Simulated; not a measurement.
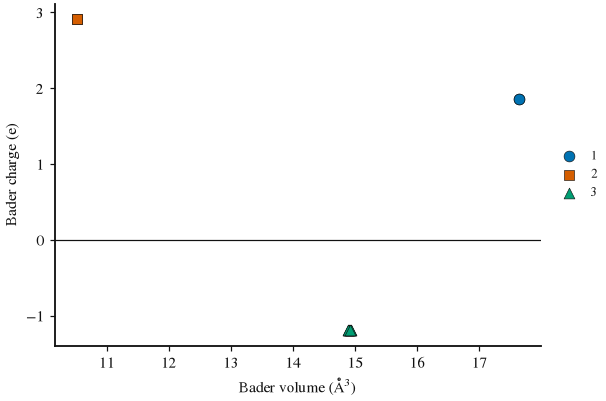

Bader charges of the atoms (positive: electrons lost), against the volumes of their basins.

System: EuWO₄, space group I4_1/a, 12 atoms in the cell, a database entry, rescaled; a = 5.42 Å, b = 5.42 Å, c = 7.10 Å, α = 67.57°, β = 67.57°, γ = 90.00°.

Method: DFT with r2SCAN, PAW plane waves, no spin polarisation, 4×4×3 k mesh, 500 eV cutoff, Fermi-Dirac smearing of 0.1 eV.

> Which number is which element?

1 is Eu; 2 is W; 3 is O. The Bader charges are W +2.91 e, Eu +1.85 e and O −1.19 e.

The open f shell carries no moment in this run, so this isn't likely the ground state. The atoms aren't at rest in this cell (largest force 1.6 eV/Å), so the relaxed material can differ. Spin-orbit coupling is left out, which matters for W and Eu.

Cost: the run behind this (12 atoms in its input) took 6.7 min of wall time on one thread (processor not recorded). The program was a development build.
